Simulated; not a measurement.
## Na₂C₂O₅: geometry relaxation (part 1 of 2)

- system: Na₂C₂O₅ (P2₁, 18 atoms in the cell)
- method: DFT, PBE, plane-wave PAW, default files, scalar-relativistic, no spin polarisation

The structure derives from an entry of the Crystallography Open Database. It belongs to a series of runs on one base structure; here: ions relaxed at fixed cell. Figures and captions count atoms from 1; the log counts them from 0 in places.

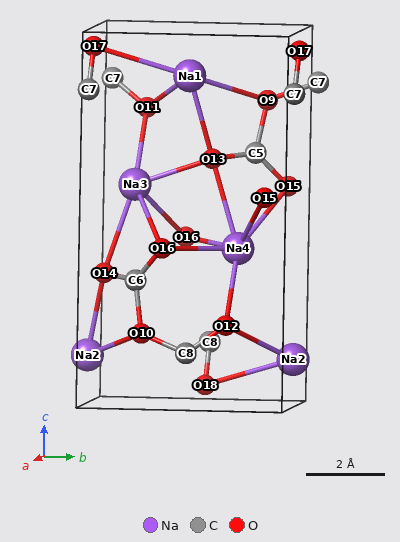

Figure 1. The structure as given in the input (ball-and-stick view of the cell of the calculation, seen slightly off an axis; atoms are numbered from 1 in the order of the input).

Input
```yaml
crystal:
  lattice:
    - [2.9064, 0.0, 0.0]
    - [0.0, 5.4219, 0.0]
    - [-0.8426020985, 0.0, 9.6503848687]
  atoms:
    - { symbol: Na, position: [0.6194, 0.4791, 0.87795] }
    - { symbol: Na, position: [0.3806, 0.9791, 0.12205] }
    - { symbol: Na, position: [0.525, 0.2117, 0.58312] }
    - { symbol: Na, position: [0.475, 0.7117, 0.41688] }
    - { symbol: C, position: [0.186, 0.7564, 0.6629] }
    - { symbol: C, position: [0.814, 0.2564, 0.3371] }
    - { symbol: C, position: [0.981, 0.0306, 0.8474] }
    - { symbol: C, position: [0.019, 0.5306, 0.1526] }
    - { symbol: O, position: [0.0938, 0.7991, 0.8009] }
    - { symbol: O, position: [0.9062, 0.2991, 0.1991] }
    - { symbol: O, position: [0.0745, 0.2116, 0.7742] }
    - { symbol: O, position: [0.9255, 0.7116, 0.2258] }
    - { symbol: O, position: [0.4234, 0.575, 0.6523] }
    - { symbol: O, position: [0.5766, 0.075, 0.3477] }
    - { symbol: O, position: [0.0257, 0.8996, 0.5713] }
    - { symbol: O, position: [0.9743, 0.3996, 0.4287] }
    - { symbol: O, position: [0.812, 0.032, 0.9569] }
    - { symbol: O, position: [0.188, 0.532, 0.0431] }
kpoints:
  mp_grid: { grid: [7, 4, 2] }
scf:
  occupations: { method: fermi_dirac, width: 0.02 }
hamiltonian:
  xc: pbe
  pseudopotentials: { kind: paw }
output:
  forces: true
  stress: true
  populations: true
  efg:
    quadrupole_moments_barn: { Na: 0.104, O: -0.02558 }
    contact_densities: true
relax:
  f_tol: 0.02
  max_steps: 60
```

Machine: 2 threads of Arm Neoverse N1, 54 GiB of memory available, shared host.

Run as:
```bash
dft run input.yaml --threads 2 --pin off --max-ram 5120MiB --backend cpu --events-out ev --progress --plain --runs-dir out
```

What the program printed
```
Warning: output.stress: scf.convergence.dr2_threshold = 1e-7 eV (the SCF's general default) is looser than the 1.8e-9 eV advised for a printed stress (1e-10 eV for each atom of the cell: 18). What an SCF threshold leaves in a stress goes as its square root, and in the free energy as the threshold itself, and one threshold admits the most on a small cell: of the crystals measured, under no hybrid functional and no lock of the moments, on runs that ended without the residual-converged pass, on stresses that held no estimate of that error, the worst erred by over 100 MPa in a component at 1e-7 eV an atom and by under 5 at 1e-10. Every solve of this run answers to scf.convergence.dr2_threshold, and the tensor of one is reported: a single SCF on the reported geometry and on this run's grids (its basis.xc_grid and basis.ecutrho_ratio typed), with scf.convergence.dr2_threshold at 1.8e-9 eV or tighter, prints it and tightens no other solve. Else set scf.convergence.dr2_threshold to 1.8e-9 eV or tighter. The threshold is an SCF's pass mark: one that does not reach it within its budget of iterations ends unconverged, or closes short of it on a stop that the run arms, and scf.convergence.dr2_threshold's page says what that costs each kind of run
Engine: dft, aarch64-unknown-linux-gnu
Pseudopotentials: kind: paw
Pseudopotential: Na, paw, valence charge 9, recommended cutoff 420 eV (normal), Na.paw
Pseudopotential: C, paw, valence charge 4, recommended cutoff 420 eV (normal), C.paw
Pseudopotential: O, paw, valence charge 6, recommended cutoff 420 eV (normal), O.paw
Functional definition: PBE
  parameter kappa = 0.804
  parameter beta = 0.06672455060314922
  exchange = pbe_x(kappa = kappa, mu = beta*pi^2/3)
  correlation = pbe_c(beta = beta)
Crystal: 18 atoms, lattice volume = 152.073 Å³
Basis set: ecut = 420 eV, 2981 PW (Γ), exchange–correlation on 40×80×144 points (8 copies of the dense FFT grid, shifted against one another)
Bands: 74, of which v1, the nominal top of the filled ones, is band 56 counted from 1 (55 counted from 0)
Symmetry: 2 space group operations
Space group: P21 (ITA 4), of the structure as read, at distance tolerance 5.3e-5 Å
k-points: 24 of 56 (time reversal used)
Non-local potential: Na, projectors of the file, l = 0: 3, l = 1: 2, l = 2: 1
Non-local potential: C, projectors of the file, l = 0: 2, l = 1: 2, l = 2: 1
Non-local potential: O, projectors of the file, l = 0: 2, l = 1: 2, l = 2: 1
PAW form: soft (Blöchl's): semilocal exchange-correlation on the pseudo side does not see the compensation charge
PAW one-centre angular grid: Na, 110 points (default); XC on 64 Gauss nodes
PAW one-centre angular grid: C, 110 points (default); XC on 64 Gauss nodes
PAW one-centre angular grid: O, 110 points (default); XC on 64 Gauss nodes
Initial density: superposition of atomic densities (neutral atoms: chi_scale 0, normalization atom), corrected by the library's trained network
Initial wavefunctions: pseudopotential atomic-orbital guess
Functional: x = pbe(κ = 0.804, μ = 0.2195149727645171), c = pbe(β = 0.06672455060314922)
SCF iter   1: F=—  HF=-12624.477229 eV  |F-HF|=—  |Δ(HF+E_count)|=         —  Δρ=5.02e-3  dr2=2.89e-2  ethr=1.77e-3  ⟨swp⟩=6.0  Hψ=7420  notcnv=0  defer=86
preconditioner: auto → Resta (q_TF=auto, 2.593 Å⁻¹)  ε∞=3.0  [insulator: Δε(μ)=4.760 eV  Ē_g=21.714 eV  σ=0.020 eV  W_gap=1.00  n_scr=46 (ndim 8)  ℏωp=30.7 eV  f_vac=0.018  D(μ)=0.00/eV (n_scr^D=0)  ε∞_Penn≈3.0]
SCF iter   2: F=—  HF=-12624.474805 eV  |F-HF|=—  |Δ(HF+E_count)|=   2.42e-3  Δρ=2.67e-3  dr2=5.40e-3  ethr=2.58e-5  ⟨swp⟩=2.0  Hψ=2833  notcnv=0  defer=324
SCF iter   3: F=—  HF=-12624.476015 eV  |F-HF|=—  |Δ(HF+E_count)|=   1.21e-3  Δρ=1.01e-3  dr2=1.29e-3  ethr=4.82e-6  ⟨swp⟩=2.0  Hψ=2301  notcnv=0  defer=324
SCF iter   4: F=—  HF=-12624.476185 eV  |F-HF|=—  |Δ(HF+E_count)|=   1.69e-4  Δρ=2.19e-4  dr2=5.86e-5  ethr=1.15e-6  ⟨swp⟩=2.0  Hψ=2276  notcnv=0  defer=324
SCF iter   5: F=—  HF=-12624.476203 eV  |F-HF|=—  |Δ(HF+E_count)|=   1.83e-5  Δρ=1.29e-4  dr2=1.86e-5  ethr=5.23e-8  ⟨swp⟩=2.0  Hψ=2700  notcnv=0  defer=324
SCF iter   6: F=-12624.476202 eV  HF=-12624.476202 eV  |F-HF|=2.43e-7  |Δ(HF+E_count)|=   1.25e-6  Δρ=2.66e-5  dr2=7.40e-7  ethr=8.93e-9  ⟨swp⟩=4.0  Hψ=5278  notcnv=0
SCF 1 converged in 6 iterations: F = -12624.476202 eV  dr2 = 7.40e-7
  greatest PAW one-centre occupation: 0.999 electrons in one spin orbital (limit 2), on the Na atom at site 3 (counted from 0), in its partial waves of l = 0
relax step   1: F+E_penalty+E_count = -12624.47620199 eV  Δ(F+E_penalty+E_count) = +0.000e0 eV  max|allowed force component| = 2.044e0 eV/Å  Δτ_max = 0.0000 Å  (6 SCF iters, dr2 threshold 1.00e-5 eV, accepted)
Initial density: handed on by an earlier stage of this run
Initial wavefunctions: those handed on with the density
iter 1 solved again at ethr=1.25e-5 eV; its pass at ethr=3.10e-3 eV (dr2=1.40e-2 eV) is discarded
SCF iter   1: F=—  HF=-12624.560980 eV  |F-HF|=—  |Δ(HF+E_count)|=         —  Δρ=4.70e-3  dr2=1.49e-2  ethr=1.25e-5  ⟨swp⟩=2.0  Hψ=5130  notcnv=0  defer=324
preconditioner: auto → Resta (q_TF=auto, 2.593 Å⁻¹)  ε∞=3.0  [insulator: Δε(μ)=4.631 eV  Ē_g=21.645 eV  σ=0.020 eV  W_gap=1.00  n_scr=46 (ndim 8)  ℏωp=30.7 eV  f_vac=0.017  D(μ)=0.00/eV (n_scr^D=0)  ε∞_Penn≈3.0]
SCF iter   2: F=—  HF=-12624.557215 eV  |F-HF|=—  |Δ(HF+E_count)|=   3.76e-3  Δρ=2.21e-3  dr2=3.18e-3  ethr=1.25e-5  ⟨swp⟩=2.1  Hψ=2251  notcnv=0  defer=324
SCF iter   3: F=—  HF=-12624.556586 eV  |F-HF|=—  |Δ(HF+E_count)|=   6.29e-4  Δρ=5.78e-4  dr2=3.51e-4  ethr=2.84e-6  ⟨swp⟩=2.0  Hψ=2688  notcnv=0  defer=324
SCF iter   4: F=—  HF=-12624.556522 eV  |F-HF|=—  |Δ(HF+E_count)|=   6.38e-5  Δρ=1.64e-4  dr2=3.10e-5  ethr=8.93e-8  ⟨swp⟩=3.0  Hψ=6755  notcnv=0
SCF iter   5: F=-12624.556522 eV  HF=-12624.556524 eV  |F-HF|=2.04e-6  |Δ(HF+E_count)|=   2.22e-6  Δρ=7.19e-5  dr2=5.50e-6  ethr=2.77e-8  ⟨swp⟩=4.0  Hψ=4803  notcnv=0
SCF 2 converged in 5 iterations: F = -12624.556522 eV  dr2 = 5.50e-6
relax step   2: F+E_penalty+E_count = -12624.55652215 eV  Δ(F+E_penalty+E_count) = -8.032e-2 eV  max|allowed force component| = 8.760e-1 eV/Å  Δτ_max = 0.0187 Å  (5 SCF iters, dr2 threshold 1.00e-4 eV, accepted)
SCF iter   1: F=—  HF=-12624.572802 eV  |F-HF|=—  |Δ(HF+E_count)|=         —  Δρ=2.86e-3  dr2=6.01e-3  ethr=5.80e-5  ⟨swp⟩=2.9  Hψ=3678  notcnv=0  defer=326
preconditioner: auto → Resta (q_TF=auto, 2.593 Å⁻¹)  ε∞=3.0  [insulator: Δε(μ)=4.580 eV  Ē_g=21.633 eV  σ=0.020 eV  W_gap=1.00  n_scr=46 (ndim 8)  ℏωp=30.7 eV  f_vac=0.017  D(μ)=0.00/eV (n_scr^D=0)  ε∞_Penn≈3.0]
SCF iter   2: F=—  HF=-12624.571188 eV  |F-HF|=—  |Δ(HF+E_count)|=   1.61e-3  Δρ=1.39e-3  dr2=1.40e-3  ethr=5.37e-6  ⟨swp⟩=2.4  Hψ=2734  notcnv=0  defer=326
SCF iter   3: F=—  HF=-12624.570826 eV  |F-HF|=—  |Δ(HF+E_count)|=   3.61e-4  Δρ=3.56e-4  dr2=1.52e-4  ethr=1.25e-6  ⟨swp⟩=2.0  Hψ=2501  notcnv=0  defer=326
SCF iter   4: F=—  HF=-12624.570796 eV  |F-HF|=—  |Δ(HF+E_count)|=   2.96e-5  Δρ=1.17e-4  dr2=1.52e-5  ethr=4.28e-8  ⟨swp⟩=3.0  Hψ=6626  notcnv=0
SCF iter   5: F=-12624.570797 eV  HF=-12624.570797 eV  |F-HF|=2.43e-7  |Δ(HF+E_count)|=   6.93e-7  Δρ=3.93e-5  dr2=2.10e-6  ethr=1.36e-8  ⟨swp⟩=4.0  Hψ=4674  notcnv=0
SCF 3 converged in 5 iterations: F = -12624.570797 eV  dr2 = 2.10e-6
relax step   3: F+E_penalty+E_count = -12624.57079691 eV  Δ(F+E_penalty+E_count) = -1.427e-2 eV  max|allowed force component| = 9.728e-2 eV/Å  Δτ_max = 0.0108 Å  (5 SCF iters, dr2 threshold 4.80e-5 eV, accepted)
SCF iter   1: F=—  HF=-12624.572547 eV  |F-HF|=—  |Δ(HF+E_count)|=         —  Δρ=1.23e-3  dr2=9.12e-4  ethr=1.42e-5  ⟨swp⟩=2.5  Hψ=3535  notcnv=0  defer=326
preconditioner: auto → Resta (q_TF=auto, 2.593 Å⁻¹)  ε∞=3.0  [insulator: Δε(μ)=4.565 eV  Ē_g=21.636 eV  σ=0.020 eV  W_gap=1.00  n_scr=46 (ndim 8)  ℏωp=30.7 eV  f_vac=0.017  D(μ)=0.00/eV (n_scr^D=0)  ε∞_Penn≈3.0]
SCF iter   2: F=—  HF=-12624.572358 eV  |F-HF|=—  |Δ(HF+E_count)|=   1.89e-4  Δρ=6.62e-4  dr2=2.22e-4  ethr=8.15e-7  ⟨swp⟩=2.4  Hψ=2576  notcnv=0  defer=324
SCF iter   3: F=—  HF=-12624.572400 eV  |F-HF|=—  |Δ(HF+E_count)|=   4.24e-5  Δρ=2.34e-4  dr2=5.91e-5  ethr=1.98e-7  ⟨swp⟩=2.6  Hψ=2513  notcnv=0  defer=324
SCF iter   4: F=—  HF=-12624.572389 eV  |F-HF|=—  |Δ(HF+E_count)|=   1.10e-5  Δρ=4.98e-5  dr2=1.94e-6  ethr=5.27e-8  ⟨swp⟩=2.1  Hψ=2418  notcnv=0  defer=324
SCF iter   5: F=-12624.572389 eV  HF=-12624.572390 eV  |F-HF|=8.63e-8  |Δ(HF+E_count)|=   2.25e-7  Δρ=2.00e-5  dr2=4.20e-7  ethr=5.28e-10  ⟨swp⟩=4.1  Hψ=5763  notcnv=0
SCF 4 converged in 5 iterations: F = -12624.572389 eV  dr2 = 4.20e-7
relax step   4: F+E_penalty+E_count = -12624.57238948 eV  Δ(F+E_penalty+E_count) = -1.593e-3 eV  max|allowed force component| = 6.026e-2 eV/Å  Δτ_max = 0.0064 Å  (5 SCF iters, dr2 threshold 5.91e-7 eV, accepted)
SCF iter   1: F=—  HF=-12624.573357 eV  |F-HF|=—  |Δ(HF+E_count)|=         —  Δρ=1.57e-3  dr2=1.69e-3  ethr=1.46e-5  ⟨swp⟩=3.0  Hψ=3683  notcnv=0  defer=324
preconditioner: auto → Resta (q_TF=auto, 2.593 Å⁻¹)  ε∞=3.0  [insulator: Δε(μ)=4.564 eV  Ē_g=21.641 eV  σ=0.020 eV  W_gap=1.00  n_scr=46 (ndim 8)  ℏωp=30.7 eV  f_vac=0.017  D(μ)=0.00/eV (n_scr^D=0)  ε∞_Penn≈3.0]
SCF iter   2: F=—  HF=-12624.572944 eV  |F-HF|=—  |Δ(HF+E_count)|=   4.13e-4  Δρ=8.26e-4  dr2=4.71e-4  ethr=1.51e-6  ⟨swp⟩=1.9  Hψ=2832  notcnv=0  defer=324
SCF iter   3: F=—  HF=-12624.572823 eV  |F-HF|=—  |Δ(HF+E_count)|=   1.21e-4  Δρ=3.40e-4  dr2=1.45e-4  ethr=4.21e-7  ⟨swp⟩=2.0  Hψ=2608  notcnv=0  defer=324
SCF iter   4: F=—  HF=-12624.572785 eV  |F-HF|=—  |Δ(HF+E_count)|=   3.82e-5  Δρ=5.90e-5  dr2=2.97e-6  ethr=1.29e-7  ⟨swp⟩=2.0  Hψ=2284  notcnv=0  defer=324
SCF iter   5: F=—  HF=-12624.572887 eV  |F-HF|=—  |Δ(HF+E_count)|=   1.02e-4  Δρ=2.17e-5  dr2=4.46e-7  ethr=2.65e-9  ⟨swp⟩=2.0  Hψ=2748  notcnv=0  defer=324
SCF iter   6: F=-12624.572887 eV  HF=-12624.572887 eV  |F-HF|=5.85e-8  |Δ(HF+E_count)|=   1.14e-7  Δρ=1.06e-5  dr2=9.54e-8  ethr=8.93e-11  ⟨swp⟩=5.0  Hψ=6481  notcnv=0
SCF 5 converged in 6 iterations: F = -12624.572887 eV  dr2 = 9.54e-8
relax step   5: F+E_penalty+E_count = -12624.57288742 eV  Δ(F+E_penalty+E_count) = -4.979e-4 eV  max|allowed force component| = 6.447e-2 eV/Å  Δτ_max = 0.0095 Å  (6 SCF iters, accepted)
SCF iter   1: F=—  HF=-12624.573780 eV  |F-HF|=—  |Δ(HF+E_count)|=         —  Δρ=1.12e-3  dr2=1.30e-3  ethr=6.97e-6  ⟨swp⟩=2.4  Hψ=3633  notcnv=0  defer=324
preconditioner: auto → Resta (q_TF=auto, 2.593 Å⁻¹)  ε∞=3.0  [insulator: Δε(μ)=4.565 eV  Ē_g=21.642 eV  σ=0.020 eV  W_gap=1.00  n_scr=46 (ndim 8)  ℏωp=30.7 eV  f_vac=0.017  D(μ)=0.00/eV (n_scr^D=0)  ε∞_Penn≈3.0]
SCF iter   2: F=—  HF=-12624.573534 eV  |F-HF|=—  |Δ(HF+E_count)|=   2.46e-4  Δρ=5.68e-4  dr2=2.77e-4  ethr=1.16e-6  ⟨swp⟩=2.3  Hψ=3070  notcnv=0  defer=324
SCF iter   3: F=—  HF=-12624.573450 eV  |F-HF|=—  |Δ(HF+E_count)|=   8.35e-5  Δρ=2.24e-4  dr2=6.96e-5  ethr=2.48e-7  ⟨swp⟩=2.0  Hψ=2575  notcnv=0  defer=324
SCF iter   4: F=—  HF=-12624.573431 eV  |F-HF|=—  |Δ(HF+E_count)|=   1.97e-5  Δρ=4.43e-5  dr2=2.04e-6  ethr=6.22e-8  ⟨swp⟩=2.2  Hψ=2554  notcnv=0  defer=324
SCF iter   5: F=-12624.573431 eV  HF=-12624.573431 eV  |F-HF|=2.22e-7  |Δ(HF+E_count)|=   1.62e-7  Δρ=2.20e-5  dr2=5.61e-7  ethr=1.42e-9  ⟨swp⟩=4.0  Hψ=5663  notcnv=0
SCF 6 converged in 5 iterations: F = -12624.573431 eV  dr2 = 5.61e-7
relax step   6: F+E_penalty+E_count = -12624.57343054 eV  Δ(F+E_penalty+E_count) = -5.431e-4 eV  max|allowed force component| = 2.632e-2 eV/Å  Δτ_max = 0.0051 Å  (5 SCF iters, dr2 threshold 1.60e-6 eV, accepted)
SCF iter   1: F=—  HF=-12624.573397 eV  |F-HF|=—  |Δ(HF+E_count)|=         —  Δρ=3.28e-4  dr2=6.44e-5  ethr=1.08e-6  ⟨swp⟩=2.1  Hψ=3532  notcnv=0  defer=324
SCF iter   2: F=—  HF=-12624.573493 eV  |F-HF|=—  |Δ(HF+E_count)|=   9.64e-5  Δρ=1.69e-4  dr2=1.68e-5  ethr=5.75e-8  ⟨swp⟩=2.5  Hψ=2943  notcnv=0  defer=324
SCF iter   3: F=—  HF=-12624.573489 eV  |F-HF|=—  |Δ(HF+E_count)|=   3.81e-6  Δρ=5.44e-5  dr2=3.42e-6  ethr=1.50e-8  ⟨swp⟩=2.0  Hψ=2485  notcnv=0  defer=324
SCF iter   4: F=—  HF=-12624.573488 eV  |F-HF|=—  |Δ(HF+E_count)|=   7.36e-7  Δρ=1.28e-5  dr2=1.26e-7  ethr=3.06e-9  ⟨swp⟩=2.0  Hψ=2578  notcnv=0  defer=324
SCF iter   5: F=-12624.573488 eV  HF=-12624.573488 eV  |F-HF|=1.54e-8  |Δ(HF+E_count)|=   1.26e-8  Δρ=4.80e-6  dr2=2.70e-8  ethr=8.93e-11  ⟨swp⟩=4.0  Hψ=5316  notcnv=0
SCF 7 converged in 5 iterations: F = -12624.573488 eV  dr2 = 2.70e-8
relax step   7: F+E_penalty+E_count = -12624.57348848 eV  Δ(F+E_penalty+E_count) = -5.794e-5 eV  max|allowed force component| = 1.228e-2 eV/Å  Δτ_max = 0.0017 Å  (5 SCF iters, accepted)
```

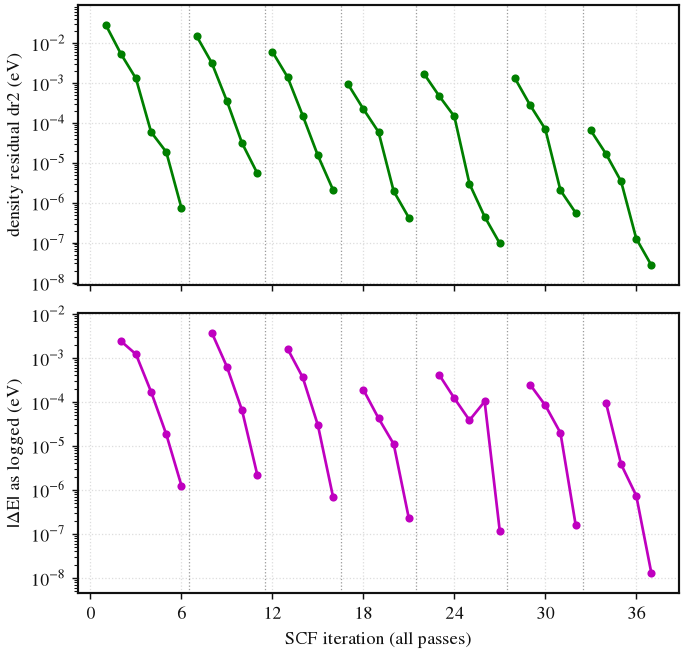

Figure 2. Convergence of the self-consistent field: density residual dr2 and size of the energy change against the SCF iteration. The dotted lines part the SCF passes of the relaxation: geometry steps, rejected trials and re-solves on a re-selected basis. The 7 passes take 5 to 6 iterations each, 37 in all.

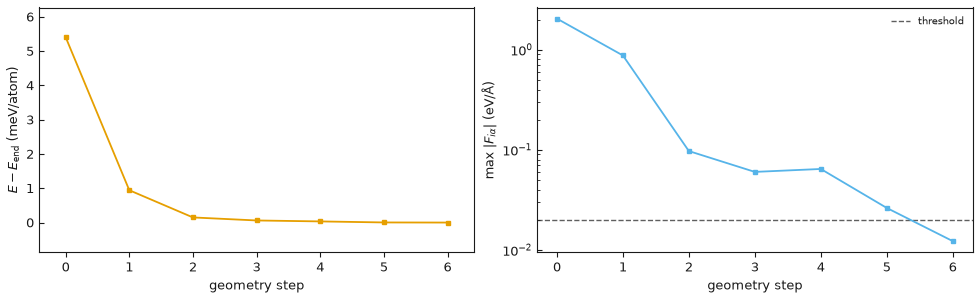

Figure 3. Progress of the relaxation, step by step (the first geometry is step 0 here and step 1 in the log).

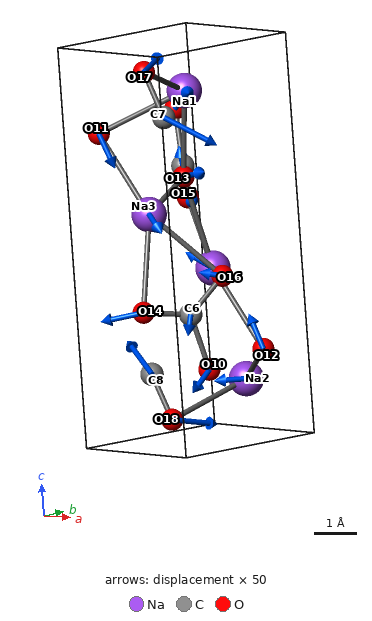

Figure 4. The starting structure with the displacements as blue arrows, magnified 50 times (ball-and-stick view of the cell of the calculation, seen at an oblique angle). The largest moves, 0.029 Å, are those of C7 and C8. By element the largest moves are C 0.029 Å, O 0.028 Å, Na 0.016 Å. The lattice vectors keep their values. Among the contacts that change: Na1–O17 2.588 → 2.550 Å, C7–O17 1.207 → 1.238 Å, Na3–O16 2.307 → 2.287 Å, C5–O13 1.211 → 1.228 Å. The space group stays P2_1 (No. 4). After 6 geometry steps the energy has fallen by 5.4 meV per atom. The largest force component goes from 2 to 0.012 eV/Å. (Atoms are counted from 1 in the order of the input.)

```
NSCF: frozen V_eff on 24 k-points
the band table was solved once a step of the walk had ended and its energy, with any forces and stress, was formed, with the checks that follow a solve (9458 applications of the Hamiltonian). They found nothing against the state; the energy, forces and stress were not computed again (output.eigenvalues in the input reference)
SCF converged after 5 iterations
Free energy (F): -12624.573488 eV
Harris-Foulkes:  -12624.573488 eV  (|F-HF|=1.54e-8)
Internal energy: -12624.573488 eV  (E = F + TS)
E sigma→0 (E₀):  -12624.573488 eV
Fermi energy:    8.022246 eV
--- Per-component energies (eV) ---
  E_band       = -871.380823
  E_kinetic    = 2638.315178
  E_local      = -8110.773418  (includes V_loc(G=0)·N_el)
  E_nonlocal   = 1057.406857
  E_hartree    = 2740.768553
  E_xc         = -1091.659124
  E_vxc        = -1387.745290  (∫ρ·V_xc dr)
  E_paw        = -3037.387479  (= ΣΔE_a)
  E_vpaw       = -550.143716  (= ΣTr[D̂ρ^β])
  E_aug_tail   = 0.025028  (compensation charges beyond the density's cutoff)
  E_ewald      = -6821.269084
  E_smearing   = -0.000000  (= −TS)
  E_closure    = 0.000000  (closes the sum)
  Σ components = -12624.573488   (vs F -12624.573488, Δ=0.00e0)
--- Forces (eV/Å), atoms counted from 1 ---
  atom   1  Na     0.00026039    -0.00137282     0.00166278
  atom   2  Na    -0.00026039    -0.00137282    -0.00166278
  atom   3  Na    -0.00083264     0.00037381    -0.00038828
  atom   4  Na     0.00083264     0.00037381     0.00038828
  atom   5  C      0.00105290    -0.00166939    -0.00182256
  atom   6  C     -0.00105290    -0.00166939     0.00182256
  atom   7  C     -0.00354447     0.01227637     0.00531793
  atom   8  C      0.00354447     0.01227637    -0.00531793
  atom   9  O     -0.00060026    -0.00455116    -0.00185658
  atom  10  O      0.00060026    -0.00455116     0.00185658
  atom  11  O      0.00079142    -0.00462401    -0.00188391
  atom  12  O     -0.00079142    -0.00462401     0.00188391
  atom  13  O      0.00108571    -0.00049778    -0.00105798
  atom  14  O     -0.00108571    -0.00049778     0.00105798
  atom  15  O     -0.00125546     0.00100794    -0.00014856
  atom  16  O      0.00125546     0.00100794     0.00014856
  atom  17  O      0.00152841    -0.00096627     0.00159647
  atom  18  O     -0.00152841    -0.00096627    -0.00159647
  max |Σ_I F_I| component: 4.66e-5 eV/Å
--- Stress (GPa, compression-positive) ---
       25.568552       0.000000      -0.187308
        0.000000      25.792662      -0.000000
       -0.187308      -0.000000      24.791951
  P = ⅓ Tr σ = 25.3844 GPa (253.844 kbar)
```

The run behind this (18 atoms in its input) needed 2.2 min on 2 threads of Arm Neoverse N1. The machine was shared, so the time is rough. The program was a development build.
